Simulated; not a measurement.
# From PBEsol to G0W0: HfIN (layers cut from the bulk crystal)

Aim: the quasiparticle gap of HfIN (layers cut from the bulk crystal), starting from PBEsol.

Calculated with an electronic-structure code; PBEsol, then G0W0 on it, plane waves, PAW.

## Step 1: Starting point

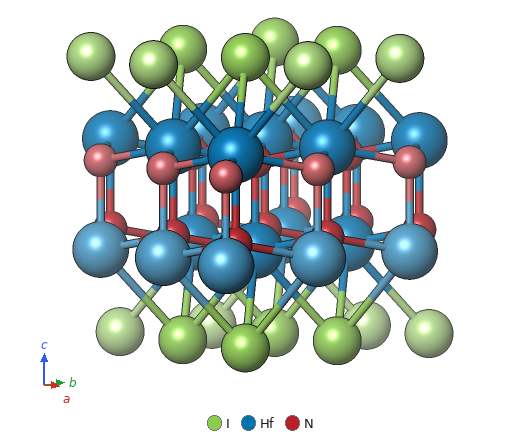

Start, viewed from the side, with the c axis up; iodine green, hafnium blue, nitrogen red. 2×2×1 cells are drawn. Some periodic images of atoms are drawn too.

The cell holds 6 atoms: 2 I, 2 Hf and 2 N. Cell: a = 3.693 Å, b = 3.693 Å, c = 41.000 Å, α = 90.0°, β = 90.0°, γ = 120.0°. It derives from HfIN. Vacuum lies along c.

The start is a generated structure, not a measured one. In the band run's own cell and settings the largest force is 0.11 eV/Å. Spin-orbit coupling is left out unless a step names it. The Coulomb interaction is cut off across the vacuum.

The logs state that the PAW files were generated under PBE.

## Step 2: Relaxing the structure

The structure is relaxed first.

This step: DFT, PBEsol-D3(BJ), plane waves, PAW; PAW set soft_1.

input.yaml

```yaml
crystal:
  lattice:
    - [3.6927611012, 0.0, 0.0]
    - [-1.8463805506, 3.1980249237, 0.0]
    - [0.0, 0.0, 41.0]
  atoms:
    - { symbol: I, position: [0.60695307, 0.39304693, 0.4156483435] }
    - { symbol: Hf, position: [0.27361974, 0.72638026, 0.4692955743] }
    - { symbol: "N", position: [0.94028641, 0.05971359, 0.4789245926] }
    - { symbol: "N", position: [0.27361974, 0.72638026, 0.5210754074] }
    - { symbol: Hf, position: [0.94028641, 0.05971359, 0.5307044257] }
    - { symbol: I, position: [0.60695307, 0.39304693, 0.5843516565] }
  periodic: [true, true, false]
kpoints:
  mp_grid: { grid: [6, 6, 1] }
hamiltonian:
  xc: pbesol
  dispersion: d3bj
  pseudopotentials: { kind: paw, paw: { folder: soft_1 }, xc_functional: pbe }
scf:
  occupations: { method: fermi_dirac, width: 0.02 }
relax:
  f_tol: 0.01
  max_steps: 100
  cell: {}
```

Launch:

```
> dft run input.yaml --threads 2 --pin off --max-ram 92160MiB --backend cuda --events-out ev --progress --plain --runs-dir out --devices 1 --max-vram 13GiB
```

Numbers of over 12 decimals in the logs are rounded to 6 here.

What it wrote:

```text
GPUs: using 1 of 1 available (devices: 1).
Engine: dft, x86_64-unknown-linux-gnu
Pseudopotentials: kind: paw
Pseudopotential: I, paw, valence charge 17, recommended cutoff 420 eV (normal), soft_1/I.paw
Pseudopotential: Hf, paw, valence charge 26, recommended cutoff 420 eV (normal), soft_1/Hf.paw
Pseudopotential: N, paw, valence charge 5, recommended cutoff 420 eV (normal), soft_1/N.paw
Functional definition: PBEsol
  exchange = pbesol_x
  correlation = pbesol_c
device memory: the entry about to start is reckoned to put 3.4 GiB on a device that reports 54.3 GiB free (of which the cap on the GPU budget leaves the run 13.0 GiB)
GPU FFT provider: cuFFT
GPU libraries: cuBLAS 13.8.2, cuFFT 12.4.0, cuSOLVER 12.3.4
Crystal: 6 atoms, lattice volume = 484.191 Å³
Basis set: ecut = 420 eV, 9497 PW (Γ), exchange–correlation on 50×50×576 points (8 copies of the dense FFT grid, shifted against one another)
Bands: 58, of which v1, the nominal top of the filled ones, is band 48 counted from 1 (47 counted from 0)
Symmetry: 12 space group operations
Space group: P-3m1 (ITA 164), of the structure as read, at distance tolerance 7.9e-5 Å
k-points: 7 of 36
Non-local potential: I, projectors of the file, l = 0: 2, l = 1: 2, l = 2: 2, l = 3: 1
Non-local potential: Hf, projectors of the file, l = 0: 3, l = 1: 2, l = 2: 2, l = 3: 3
Non-local potential: N, projectors of the file, l = 0: 2, l = 1: 2, l = 2: 1
PAW form: soft (Blöchl's): semilocal exchange-correlation on the pseudo side does not see the compensation charge
PAW frozen core: I, regenerated for the run's functional, and the local potential with it (the file was generated under x = pbe(κ = 0.804, μ = 0.219515), c = pbe(β = 0.066725))
PAW frozen core: Hf, regenerated for the run's functional, and the local potential with it (the file was generated under x = pbe(κ = 0.804, μ = 0.219515), c = pbe(β = 0.066725))
PAW frozen core: N, regenerated for the run's functional, and the local potential with it (the file was generated under x = pbe(κ = 0.804, μ = 0.219515), c = pbe(β = 0.066725))
PAW one-centre angular grid: I, 590 points (default); XC on 64 Gauss nodes
PAW one-centre angular grid: Hf, 590 points (default); XC on 64 Gauss nodes
PAW one-centre angular grid: N, 110 points (default); XC on 64 Gauss nodes
Initial density: superposition of atomic densities (neutral atoms: chi_scale 0, normalization atom)
Initial wavefunctions: pseudopotential atomic-orbital guess
GPU buffer pool allocated for 180000 grid points (all kernels)
GPU transforms: local potential and band sums: pruned to the plane-wave sphere, on 25×25×288
Functional: x = pbesol(κ = 0.804, μ = 0.123457), c = pbesol(β = 0.046)
SCF iter   1: F=—  HF=-46836.254382 eV  |F-HF|=—  |Δ(HF+E_count)|=         —  Δρ=5.92e-2  dr2=2.78e1  ethr=3.10e-3  ⟨swp⟩=11.4  Hψ=2183  notcnv=0  defer=1
preconditioner: auto → LDOS  [insulator: Δε(μ)=0.114 eV  Ē_g=12.746 eV  σ=0.020 eV  W_gap=0.89  n_scr=80 (ndim 8)  ℏωp=13.1 eV  f_vac=0.739  D(μ)=0.58/eV (n_scr^D=6)  ε∞_Penn≈2.1  β→1.0]
SCF iter   2: F=—  HF=-46849.836153 eV  |F-HF|=—  |Δ(HF+E_count)|=    1.36e1  Δρ=1.21e-1  dr2=1.06e2  ethr=3.10e-3  ⟨swp⟩=6.9  Hψ=1218  notcnv=0  defer=18  recentre
SCF iter   3: F=—  HF=-46829.962306 eV  |F-HF|=—  |Δ(HF+E_count)|=    1.99e1  Δρ=1.16e-2  dr2=1.12e0  ethr=3.10e-3  ⟨swp⟩=5.6  Hψ=1305  notcnv=0  defer=21
SCF iter   4: F=—  HF=-46829.742675 eV  |F-HF|=—  |Δ(HF+E_count)|=   2.20e-1  Δρ=3.83e-3  dr2=3.62e-1  ethr=1.17e-3  ⟨swp⟩=4.6  Hψ=928  notcnv=0  defer=22
SCF iter   5: F=—  HF=-46829.814992 eV  |F-HF|=—  |Δ(HF+E_count)|=   7.23e-2  Δρ=4.01e-3  dr2=8.85e-1  ethr=3.77e-4  ⟨swp⟩=6.6  Hψ=1213  notcnv=0  defer=25  recentre
SCF iter   6: F=—  HF=-46829.684669 eV  |F-HF|=—  |Δ(HF+E_count)|=   1.30e-1  Δρ=1.37e-3  dr2=4.33e-2  ethr=3.77e-4  ⟨swp⟩=5.6  Hψ=919  notcnv=0  defer=29
SCF iter   7: F=—  HF=-46829.678331 eV  |F-HF|=—  |Δ(HF+E_count)|=   6.34e-3  Δρ=7.38e-4  dr2=4.47e-3  ethr=4.51e-5  ⟨swp⟩=4.7  Hψ=782  notcnv=0  defer=26
SCF iter   8: F=—  HF=-46829.677631 eV  |F-HF|=—  |Δ(HF+E_count)|=   7.00e-4  Δρ=1.73e-4  dr2=9.25e-5  ethr=4.66e-6  ⟨swp⟩=3.4  Hψ=899  notcnv=0  defer=26
SCF iter   9: F=—  HF=-46829.677934 eV  |F-HF|=—  |Δ(HF+E_count)|=   3.03e-4  Δρ=1.01e-4  dr2=4.97e-5  ethr=9.64e-8  ⟨swp⟩=3.3  Hψ=878  notcnv=0  defer=26
SCF iter  10: F=—  HF=-46829.677955 eV  |F-HF|=—  |Δ(HF+E_count)|=   2.11e-5  Δρ=4.00e-5  dr2=6.10e-6  ethr=5.18e-8  ⟨swp⟩=3.7  Hψ=868  notcnv=0  defer=26
SCF iter  11: F=—  HF=-46829.677955 eV  |F-HF|=—  |Δ(HF+E_count)|=   3.92e-7  Δρ=9.09e-6  dr2=4.13e-7  ethr=6.36e-9  ⟨swp⟩=3.0  Hψ=830  notcnv=0  defer=26
SCF iter  12: F=-46829.677955 eV  HF=-46829.677955 eV  |F-HF|=1.51e-8  |Δ(HF+E_count)|=   2.10e-7  Δρ=2.64e-6  dr2=3.29e-8  ethr=1.04e-10  ⟨swp⟩=7.9  Hψ=2130  notcnv=0
SCF 1 converged in 12 iterations: F = -46829.677955 eV  dr2 = 3.29e-8
  greatest PAW one-centre occupation: 0.999 electrons in one spin orbital (limit 2), on the I atom at site 5 (counted from 0), in its partial waves of l = 2
relax step   1: F+E_penalty+E_count = -46829.67795527 eV  Δ(F+E_penalty+E_count) = +0.000e0 eV  max|allowed force component| = 3.018e-1 eV/Å  Δτ_max = 0.0000 Å  P = -4.304 N/m  Ω = 484.191 Å³  fix = [c, alpha, beta]  reactions: c +0.000 N/m  (12 SCF iters, dr2 threshold 1.00e-7 eV, accepted)
[...]
relax step   2: F+E_penalty+E_count = -46829.69657724 eV  Δ(F+E_penalty+E_count) = -1.862e-2 eV  max|allowed force component| = 5.145e-1 eV/Å  Δτ_max = 0.1010 Å  P = +0.893 N/m  Ω = 472.002 Å³  energy of the carried Pulay correction = +2.851e-3 eV  fix = [c, alpha, beta]  reactions: c +0.000 N/m  (8 SCF iters, dr2 threshold 6.00e-7 eV, accepted)
[...]
relax step   3: F+E_penalty+E_count = -46829.73240612 eV  Δ(F+E_penalty+E_count) = -3.583e-2 eV  max|allowed force component| = 1.180e-1 eV/Å  Δτ_max = 0.0784 Å  P = -0.020 N/m  Ω = 471.209 Å³  energy of the carried Pulay correction = +3.039e-3 eV  fix = [c, alpha, beta]  reactions: c -0.000 N/m  (7 SCF iters, dr2 threshold 6.00e-7 eV, accepted)
[...]
relax step   4: F+E_penalty+E_count = -46829.73354748 eV  Δ(F+E_penalty+E_count) = -1.141e-3 eV  max|allowed force component| = 3.291e-2 eV/Å  Δτ_max = 0.0058 Å  P = -0.131 N/m  Ω = 471.404 Å³  energy of the carried Pulay correction = +2.993e-3 eV  fix = [c, alpha, beta]  reactions: c -0.000 N/m  (5 SCF iters, dr2 threshold 6.00e-7 eV, accepted)
[...]
relax step   5: F+E_penalty+E_count = -46829.73383004 eV  Δ(F+E_penalty+E_count) = -2.826e-4 eV  max|allowed force component| = 1.014e-2 eV/Å  Δτ_max = 0.0026 Å  P = -0.013 N/m  Ω = 470.789 Å³  energy of the carried Pulay correction = +3.139e-3 eV  fix = [c, alpha, beta]  reactions: c -0.000 N/m  (6 SCF iters, dr2 threshold 6.77e-8 eV, accepted)
[...]
relax step   6: F+E_penalty+E_count = -46829.73384555 eV  Δ(F+E_penalty+E_count) = -1.550e-5 eV  max|allowed force component| = 2.511e-3 eV/Å  Δτ_max = 0.0005 Å  P = +0.012 N/m  Ω = 470.747 Å³  energy of the carried Pulay correction = +3.149e-3 eV  fix = [c, alpha, beta]  reactions: c +0.000 N/m  (5 SCF iters, dr2 threshold 6.43e-9 eV, accepted)
[...]
relax step   7: F+E_penalty+E_count = -46829.73118158 eV  Δ(F+E_penalty+E_count) = +2.664e-3 eV  max|allowed force component| = 2.563e-3 eV/Å  Δτ_max = 0.0000 Å  P = -0.030 N/m  Ω = 470.747 Å³  fix = [c, alpha, beta]  reactions: c -0.000 N/m  stress off target by 3.00e-2 N/m on what of the cell is left free  SCF on the basis re-selected at this cell (its energy is not comparable with the rows above)  (8 SCF iters)
basis re-selected at this cell: Δ(F+E_penalty+E_count) = +2.664e-3 eV, ΔP = -0.042 N/m vs the last step (what re-selecting the basis moved, of the pressure what is left beyond the Pulay correction that the steps carried, after the strain that the cell walked since its last selection, with what the two solves' SCF thresholds leave and, on support functions, any second-order correction that the steps lacked; it is no m [...]
SCF converged after 8 iterations
Free energy (F): -46829.731182 eV
Harris-Foulkes:  -46829.731182 eV  (|F-HF|=5.24e-10)
Internal energy: -46829.731182 eV  (E = F + TS)
E sigma→0 (E₀):  -46829.731182 eV
Fermi energy:    -4.469885 eV
--- Per-component energies (eV) ---
  E_band       = -2502.365029
  E_kinetic    = 1393.744208
  E_local      = -569250.336105  (includes V_loc(G=0)·N_el)
  E_nonlocal   = 443.394958
  E_hartree    = 283310.476090
  E_xc         = -862.969164
  E_vxc        = -883.240556  (∫ρ·V_xc dr)
  E_paw        = -24809.380189  (= ΣΔE_a)
  E_vpaw       = -826.876474  (= ΣTr[D̂ρ^β])
  E_aug_tail   = -0.003148  (compensation charges beyond the density's cutoff)
  E_ewald      = 262943.558134
  E_disp       = -1.598547  (pairwise vdW)
  E_core_change = 3.382582  (= ΣΔE_core)
  E_smearing   = -0.000000  (= −TS)
  E_closure    = 0.000000  (closes the sum)
  Σ components = -46829.731182   (vs F -46829.731182, Δ=0.00e0)
--- Forces (eV/Å), atoms counted from 1 ---
  atom   1  I      0.00000000    -0.00000000    -0.00036408
  atom   2  Hf     0.00000000    -0.00000000    -0.00256322
  atom   3  N      0.00000000     0.00000000     0.00213041
  atom   4  N      0.00000000    -0.00000000    -0.00213041
  atom   5  Hf    -0.00000000     0.00000000     0.00256322
  atom   6  I      0.00000000     0.00000000     0.00036408
  max |Σ_I F_I| component: 4.16e-17 eV/Å
--- 2D stress c σ (N/m, compression-positive) ---
       -0.030013       0.000000       0.000000
       -0.000000      -0.030013       0.000000
        0.000000       0.000000      -0.000000
  P = ½ c Tr σ = -0.0300 N/m
--- Band table (eV; the first three rows and the last of 7) ---
  k-point 0: bands = [... 44 lower, -5.0645, -5.0645, -4.9121, -4.9121, -2.8013, -2.7281, -2.7281, -1.5990 (-1.5990°), ... 6 higher]
  k-point 1: bands = [... 44 lower, -6.5985, -5.6847, -5.6311, -5.3574, -2.5663, -2.4348, -1.9230, -1.2077 (-1.2076°), ... 6 higher]
  k-point 2: bands = [... 44 lower, -7.3323, -6.3527, -6.3359, -6.0690, -2.2285, -2.1818, -1.7970, -1.1926, ... 6 higher]
  k-point 6: bands = [... 44 lower, -8.0793, -7.2516, -7.2516, -6.2043, -4.0277, -2.7021, -1.4469, -1.4469, ... 6 higher]
  ° read free of the cell's end (the report's vacuum.weakly_bound_levels)
--- Relaxed structure (6 steps of the walk, 6 accepted, 1 SCFs on fresh bases) ---
  F+E_penalty+E_count = -46829.73118158 eV   max|allowed force component| = 2.563e-3 eV/Å   (the final SCF, on the basis selected at the relaxed cell)
  cell:  # Å, volume = 470.7470 Å³
    - [3.641133, 0.0, 0]
    - [-1.820566, 3.153314, 0]
    - [0, 0, 41.0]
  atoms:
    - { symbol: I, position: [0.606953, 0.393047, 0.416195] }
    - { symbol: Hf, position: [0.27361974, 0.72638026, 0.469157] }
    - { symbol: N, position: [0.940286, 0.059714, 0.478810] }
    - { symbol: N, position: [0.27361974, 0.72638026, 0.521190] }
    - { symbol: Hf, position: [0.940286, 0.059714, 0.530843] }
    - { symbol: I, position: [0.606953, 0.393047, 0.583805] }
```

The job ended after 24 s (1 × NVIDIA H100 80GB HBM3 (shared by 6 runs) with 2 threads of AMD EPYC 7R13 (Zen 3), shared host; peak memory 1.1 GiB; 24 s of CPU time).

The steps of the relaxation:

```tsv
step	energy less that of the first step (eV)	largest force component (eV/Å)	volume (Å³)
1	0.0000	0.3018	484.19
2	-0.0186	0.5145	472.00
3	-0.0545	0.1180	471.21
4	-0.0556	0.0329	471.40
5	-0.0559	0.0101	470.79
6	-0.0559	0.0025	470.75
7*	-0.0532	0.0026	470.75
```

Relaxation steps marked * repeat the geometry before them on a plane-wave basis chosen anew for their cell, so energy and pressure can jump there.

Forces are held to the 12 operations that the run works with; a distortion that breaks them can't arise in this run.

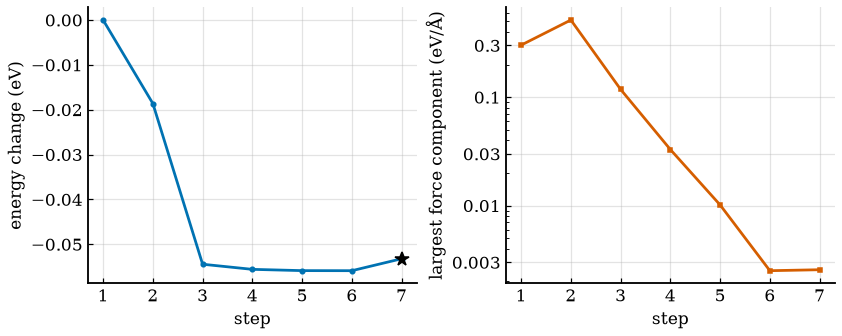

Energy and largest force along the relaxation. Stars mark steps on a basis chosen anew.

```tsv
cell as run	before	after	change
a (Å)	3.693	3.641	-1.4 %
b (Å)	3.693	3.641	-1.4 %
```

The atoms that moved most (Å, along periodic axes as changes of fractional coordinates times the final cell, across vacuum about the mean position):

```tsv
atom	dx	dy	dz	length
I1	0.000	0.000	0.022	0.022
I6	0.000	0.000	-0.022	0.022
Hf5	0.000	0.000	0.006	0.006
Hf2	0.000	0.000	-0.006	0.006
```

Final coordinates:

```cif
data_structure
_symmetry_space_group_name_H-M 'P 1'
_symmetry_Int_Tables_number 1
_cell_length_a 3.6411
_cell_length_b 3.6411
_cell_length_c 41.0000
_cell_angle_alpha 90.000
_cell_angle_beta 90.000
_cell_angle_gamma 120.000
_cell_volume 470.75
loop_
_atom_site_label
_atom_site_type_symbol
_atom_site_fract_x
_atom_site_fract_y
_atom_site_fract_z
_atom_site_occupancy
I1 I 0.60695 0.39305 0.41619 1
Hf2 Hf 0.27362 0.72638 0.46916 1
N3 N 0.94029 0.05971 0.47881 1
N4 N 0.27362 0.72638 0.52119 1
Hf5 Hf 0.94029 0.05971 0.53084 1
I6 I 0.60695 0.39305 0.58381 1
```

The program's warnings for this run: band table not solved further.

## Step 3: The PBEsol band structure

Levels along a band path and on the mesh show where this functional puts the band edges.

This step: DFT, PBEsol, plane waves, PAW; PAW set soft_1.

The cell differs from the one that the last finished run ended in (c 41.000 → 36.900 Å).

input.yaml

```yaml
crystal:
  lattice:
    - [3.6411327964, 0.0, 0.0]
    - [-1.8205663982, 3.1533135003, 0.0]
    - [0.0, 0.0, 36.9]
  atoms:
    - { symbol: I, position: [0.6069530733, 0.3930469267, 0.406882821] }
    - { symbol: Hf, position: [0.27361974, 0.72638026, 0.4657295367] }
    - { symbol: "N", position: [0.9402864067, 0.0597135933, 0.4764556396] }
    - { symbol: "N", position: [0.27361974, 0.72638026, 0.5235443604] }
    - { symbol: Hf, position: [0.9402864067, 0.0597135933, 0.5342704633] }
    - { symbol: I, position: [0.6069530733, 0.3930469267, 0.593117179] }
  periodic: [true, true, false]
kpoints:
  mp_grid: { grid: [6, 6, 1] }
  band_path:
    path:
      - [0, 0, 0]
      - [0.5, 0, 0]
      - [0.3333333333333, 0.3333333333333, 0]
      - [0, 0, 0]
    npoints: 10
hamiltonian:
  xc: pbesol
  pseudopotentials: { kind: paw, paw: { folder: soft_1 }, xc_functional: pbe }
scf:
  occupations: { method: fermi_dirac, width: 0.02 }
  n_extra_bands: 6
output:
  eigenvalues: true
  forces: true
  stress: true
  write_density: true
  write_potential: true
  elf: true
  volumetric_format: npy
```

What it wrote:

```text
[...]
GPUs: using 1 of 1 available (devices: 1).
[...]
GPU FFT provider: cuFFT
GPU libraries: cuBLAS 13.8.2, cuFFT 12.4.0, cuSOLVER 12.3.4
Crystal: 6 atoms, lattice volume = 423.672 Å³
Basis set: ecut = 420 eV, 8163 PW (Γ), exchange–correlation on 50×50×500 points (8 copies of the dense FFT grid, shifted against one another)
Bands: 54, of which v1, the nominal top of the filled ones, is band 48 counted from 1 (47 counted from 0)
Symmetry: 12 space group operations
[...]
k-points: 7 of 36
[...]
GPU buffer pool allocated for 156250 grid points (all kernels)
[...]
SCF iter   1: F=—  HF=-46834.827197 eV  |F-HF|=—  |Δ(HF+E_count)|=         —  Δρ=6.36e-2  dr2=2.88e1  ethr=3.10e-3  ⟨swp⟩=11.6  Hψ=2025  notcnv=0
[...]
SCF iter  13: F=-46828.132770 eV  HF=-46828.132770 eV  |F-HF|=1.24e-8  |Δ(HF+E_count)|=   7.89e-9  Δρ=2.47e-6  dr2=1.99e-8  ethr=1.04e-10  ⟨swp⟩=29.3  Hψ=4872  notcnv=0
SCF 1 converged in 13 iterations: F = -46828.132770 eV  dr2 = 1.99e-8
[...]
NSCF: frozen V_eff on 31 k-points
SCF converged after 13 iterations
Free energy (F): -46828.132770 eV
[...]
Internal energy: -46828.132770 eV  (E = F + TS)
E sigma→0 (E₀):  -46828.132770 eV
Fermi energy:    -4.469896 eV
[...]
--- Forces (eV/Å), atoms counted from 1 ---
  atom   1  I      0.00000000     0.00000000    -0.11063323
  atom   2  Hf    -0.00000000     0.00000000    -0.05135812
  atom   3  N      0.00000000    -0.00000000    -0.00959430
  atom   4  N      0.00000000     0.00000000     0.00959430
  atom   5  Hf    -0.00000000    -0.00000000     0.05135812
  atom   6  I      0.00000000    -0.00000000     0.11063323
  max |Σ_I F_I| component: 6.48e-17 eV/Å
--- 2D stress c σ (N/m, compression-positive) ---
        2.251721       0.000000       0.000000
        0.000000       2.251721       0.000000
        0.000000       0.000000       0.000000
  P = ½ c Tr σ = 2.2517 N/m
--- Band table (eV; the first three rows and the last of 7) ---
  k-point 0: bands = [... 44 lower, -5.0645, -5.0645, -4.9121, -4.9121, -2.8013, -2.7281, -2.7281, -1.5991, ... 2 higher]
  k-point 1: bands = [... 44 lower, -6.5986, -5.6847, -5.6311, -5.3575, -2.5663, -2.4348, -1.9230, -1.2076, ... 2 higher]
  k-point 2: bands = [... 44 lower, -7.3323, -6.3528, -6.3359, -6.0691, -2.2285, -2.1818, -1.7971, -1.1927, ... 2 higher]
  k-point 6: bands = [... 44 lower, -8.0793, -7.2516, -7.2516, -6.2044, -4.0277, -2.7021, -1.4469, -1.4469, ... 2 higher]
```

Wall time 14 s (1 × NVIDIA H100 80GB HBM3 (shared by 6 runs) with 2 threads); peak memory 1.1 GiB; 11 s of CPU time.

In the SCF lines HF is the Harris–Foulkes energy and dr2 the Hartree energy of the density residual, in eV; the loop may stop once dr2 is under the threshold and the program's other checks hold. Hψ counts applications of the Hamiltonian.

This step gave:

```yaml
filled_bands: 48
gap: 0.8845 eV
valence_top_at: Γ
conduction_bottom_at: K
least_direct_gap: 2.111 eV
cell_height: 36.9 Å
thickness_between_outer_atoms: 6.872 Å
ionisation_potential_top_face: 4.912 eV
electron_affinity_top_face: 4.028 eV
```

Over mesh and path the gap is 0.884 eV, from k = Γ to k = (0.333, 0.333, 0.000). The least direct gap found is 2.111 eV, at k = Γ.

The electronic bands at the labelled points (eV, zero at the top of the highest nominally filled band):

```tsv
point	band 45	band 46	band 47	band 48	band 49	band 50	band 51	band 52
Γ	-0.15	-0.15	0.00	0.00	2.11	2.18	2.18	3.31
M	-2.01	-1.72	-1.62	-1.52	1.97	2.89	3.20	3.41
K	-3.17	-2.34	-2.34	-1.29	0.88	2.21	3.47	3.47
Γ	-0.15	-0.15	0.00	0.00	2.11	2.18	2.18	3.31
```

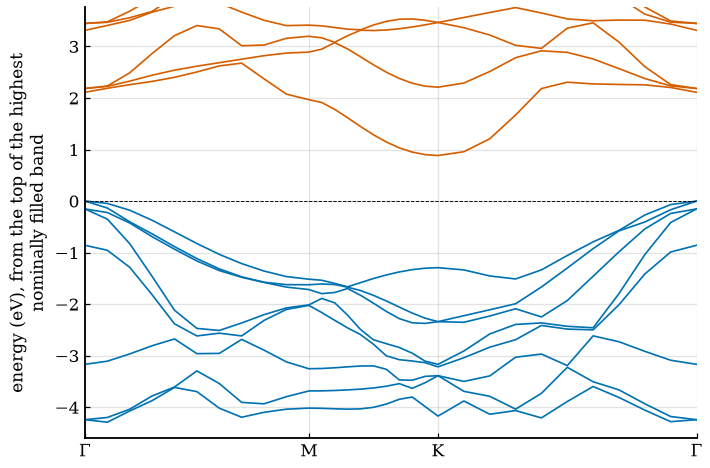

Electronic bands along the path; lines of filled and empty bands in two colours.

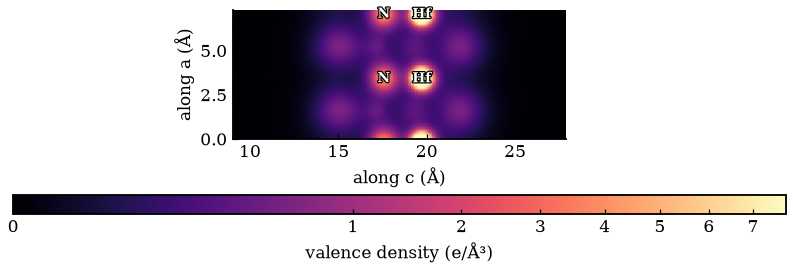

Valence density in the ca plane at fractional y = 0.060, with atoms of N and Hf within 0.2 Å of it. It is the smooth field of the valence electrons, not physical close to the nuclei. The colour scale is stretched toward low values. The far vacuum is left out of the map.

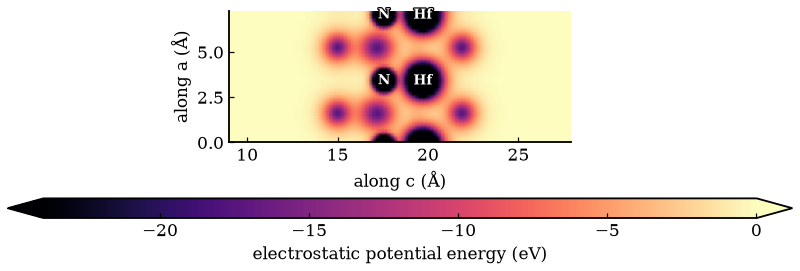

Electrostatic potential energy in the ca plane at fractional y = 0.060, with atoms of N and Hf within 0.2 Å of it. With pseudopotentials it is smooth inside the atoms' cores, unlike the true potential. The far vacuum is left out of the map.

(Continued in part 2 of 2.)

[Paths, hosts, dates, memory and timing lines, banners, echoed tables and standing remarks are left out of the program output.]

[Logs are printed without paths, hosts, clocks, repeated set-up lines and the standing remarks that a program may print on its own settings, such as how far it seeks lower states.]

[Runs of the session that timed out or met a known fault of the program may be left out.]

[Cells called generated may have been cut or substituted from an entry of the Crystallography Open Database or the Materials Project.]

[Hosts, paths, dates, database ids (printed as entryN), source tags and the programs' standing remarks are cut or masked in the printed files.]
